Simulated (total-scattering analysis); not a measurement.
# Liquid Pd₅₆Pt₄₄: neighbours and angles

Liquid Pd₅₆Pt₄₄ at 1290 K, in a periodic box of 600 atoms; classical molecular dynamics, EAM universal-3 functions (Foiles, Baskes and Daw, Phys. Rev. B 33, 7983 (1986)). The density is 15.24 g/cm³. All curves are averages over 8.0 ps. How it was made: 600 atoms placed at random at 14.3 g/cm³, melted at 2760 K for 8 ps, cooled at 50 K/ps. Whether it lies above its melting point isn't tested.

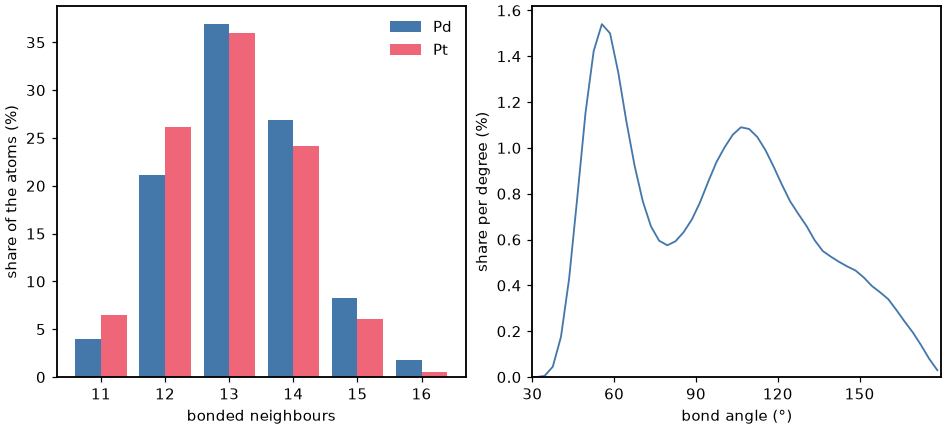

Two atoms count as bonded up to 3.72 Å for Pd–Pd, 3.70 Å for Pd–Pt and 3.68 Å for Pt–Pt, each the first minimum of its pair function. 37 % of the Pd atoms have 13 neighbours (13.18 on average). 36 % of the Pt atoms have 13 neighbours (12.98 on average). The angles between two bonds at an atom cluster around 56° and 107°. An angle near 60° belongs to three atoms that are all neighbours of one another, as in dense packings.

Values given without a source come from calculations.

Cost of the run (LAMMPS, dynamics of 49188 steps in all, Pd167Pt133, 600 atoms): 24 s of wall time on 1 thread of Intel Xeon 6975P-C (Granite Rapids), shared host.
